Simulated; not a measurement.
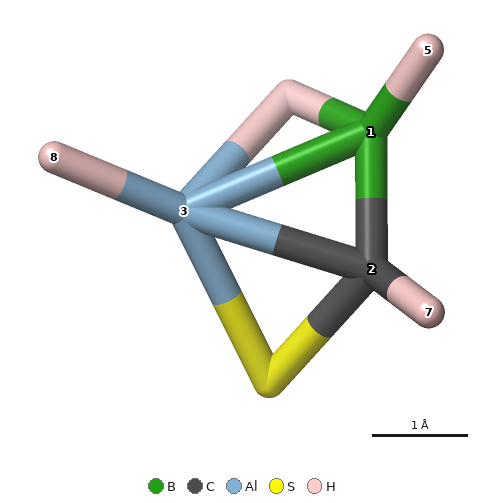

The structure as given in the input (stick view, seen on its broad side; atoms are numbered from 1 in the order of the input). Sticks mark near contacts.

## CH4AlBS: single-point calculation

System: CH4AlBS.
Method: RKS PBE-D4/def2-TZVPP.

The geometry comes from this level: PBE0-D4/def2-TZVP.

Input:
```yaml
crystal:
  periodic: [false, false, false]
  atoms:
    - {symbol: B, position_ang: [0.069018, 1.055524, 0.018916]}
    - {symbol: C, position_ang: [-0.028014, 0.057001, -1.047598]}
    - {symbol: Al, position_ang: [-0.112140, -0.944090, 0.769962]}
    - {symbol: S, position_ang: [-1.187621, -1.355024, -1.029412]}
    - {symbol: H, position_ang: [0.836710, 1.955671, 0.143109]}
    - {symbol: H, position_ang: [-0.700470, 0.840735, 1.002986]}
    - {symbol: H, position_ang: [0.651166, 0.043363, -1.894435]}
    - {symbol: H, position_ang: [0.471351, -1.653179, 2.036471]}
basis:
  gaussian: {orbitals: def2-TZVPP}
hamiltonian: {xc: pbe, dispersion: d4}
```

Run as:
```bash
dft run in.yaml --threads 2 --pin off --events-out ev --progress --plain --max-ram 4352MiB
```

Output:
```
Functional definition: PBE
  name "PBE"
  cite "Perdew, Burke & Ernzerhof, Phys. Rev. Lett. 77, 3865 (1996) doi:10.1103/PhysRevLett.77.3865"
  parent pbe
  parameter kappa = 0.804
  parameter beta = 0.06672455060314922
  exchange = pbe_x(kappa = kappa, mu = beta*pi^2/3)
  correlation = pbe_c(beta = beta)
1138 factors; their error is unknown
mean field evaluation 1: about -19188.7560 eV, gradient 6.8e1 eV
mean field evaluation 2: about -19096.2984 eV, gradient 1.5e2 eV
mean field evaluation 4: about -19200.4161 eV, gradient 1.3e1 eV
mean field evaluation 8: about -19200.9357 eV, gradient 2.9e-1 eV
mean field evaluation 16: about -19200.9241 eV, gradient 2.9e-4 eV
mean field -19200.92412743 eV, -705.6209468292 hartree, gradient 2.4e-5 eV, S^2 0.000000; 0 other end points of the search recorded, 0 dependent functions left out
reference -19200.92417107 eV, -705.6209484329 hartree; 22, 22 occupied and 180, 180 virtual orbitals, 1138 factors
Total energy: -19201.11157600 eV, -705.6278354369 hartree
```

Summary:

| quantity | value |
| --- | --- |
| outcome | converged |
| total energy | −19201.1116 eV |
| mean-field energy | −19200.9242 eV |
| dispersion energy | −0.1874 eV |
| SCF solution under orbital rotations | stable |
| hardware | 2 threads of Arm Neoverse V2, 23 GiB of memory available, shared host |
| wall time | 2.3 s (CPU time 4.3 s) |
| peak memory | 0.23 GiB |
